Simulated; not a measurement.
**Ti: other elements on the same sites**

Aim: put other elements on the sites of Ti (Ti → Ir; Ti → Zr), relax each crystal within the symmetry of the start, and see how size, gap and stability follow.

Method: DFT r2SCAN, scalar-relativistic, plane waves, PAW.

1 further run of the same task is left out (set aside as unsound or not needed).

**1. The structure to begin with**

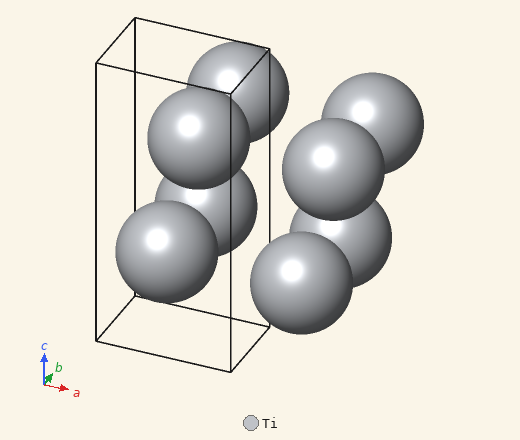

Start, viewed slightly off an axis; titanium light grey. 2×2×1 cells are drawn.

Coordinates:

```cif
data_structure
_symmetry_space_group_name_H-M 'P6_3/mmc'
_symmetry_Int_Tables_number 194
_cell_length_a 2.9358
_cell_length_b 2.9358
_cell_length_c 4.6362
_cell_angle_alpha 90.000
_cell_angle_beta 90.000
_cell_angle_gamma 120.000
_cell_volume 34.61
loop_
_atom_site_label
_atom_site_type_symbol
_atom_site_symmetry_multiplicity
_atom_site_Wyckoff_symbol
_atom_site_fract_x
_atom_site_fract_y
_atom_site_fract_z
_atom_site_occupancy
Ti1 Ti 2 c 0.33333 0.66667 0.25000 1
```

This cell was relaxed beforehand with the same method: volume 17.30 Å³/atom, gap on the mesh none (metal).

**2. Swap Ti → Ir**

Ir starts from the relaxed positions of Ti, with all lengths scaled by 0.917, a guess from tabulated radii.

**3. Quick check of gap, pressure and forces (Ir)**

input.yaml reads:

```yaml
crystal:
  lattice:
    - [2.6920002854, 0.0, 0.0]
    - [-1.3460001427, 2.3313406341, 0.0]
    - [0.0, 0.0, 4.2511906881]
  atoms:
    - { symbol: Ir, position: [0.3333333333, 0.6666666667, 0.25] }
    - { symbol: Ir, position: [0.6666666667, 0.3333333333, 0.75] }
basis:
  ecutwfc: 500
kpoints:
  mp_grid: { grid: [6, 6, 4] }
hamiltonian:
  xc: r2scan
scf:
  occupations: { method: gaussian, width: 0.1 }
output:
  forces: true
  stress: true
  eigenvalues: true
```

Command:

```sh
> dft run input.yaml --threads 1 --pin off --max-ram 2560MiB --backend cpu --events-out ev --progress --plain --runs-dir out
```

The program printed, shortened:

```text
[...]
SCF converged after 6 iterations
Free energy (F): -23897.091065 eV
[...]
E sigma→0 (E₀):  -23897.085779 eV
Entropy (-TS):   -0.010573 eV (-5.286 meV/atom)
Fermi energy:    27.531262 eV
[...]
--- Forces (eV/Å), atoms counted from 1 ---
  atom   1  Ir     0.00000000     0.00000000     0.00000000
  atom   2  Ir    -0.00000000    -0.00000000     0.00000000
[...]
--- Stress (GPa, compression-positive) ---
       27.026736       0.000000       0.000000
        0.000000      27.026736       0.000000
        0.000000       0.000000      35.813780
  P = ⅓ Tr σ = 29.9558 GPa (299.558 kbar)
--- Band table (eV; the first three rows and the last of 21) ---
  k-point 0: bands = ["-67.5818", "-67.4670", "-24.4800", "-23.5097", "-23.5097", "-23.3500", "-23.3348", "-23.3348", "15.3736", "18.5317", "23.2779", "23.2779", "23.4670", "24.0999", "24.0999", "24.6745", "24.6745", "27.0465", "27.9718", "27.9718", "36.1498"]
[...]
```

Wall time 3.9 s (1 thread of Intel Xeon at 2.50GHz (Skylake/Cascade Lake), shared host); peak memory 0.34 GiB.

From the probe: pressure 30.0 GPa, largest force 0.00 eV/Å, gap on this mesh none (metal). Stress or forces are large, so a loose relaxation on a coarse mesh comes first.

[end of part 1 of 3]
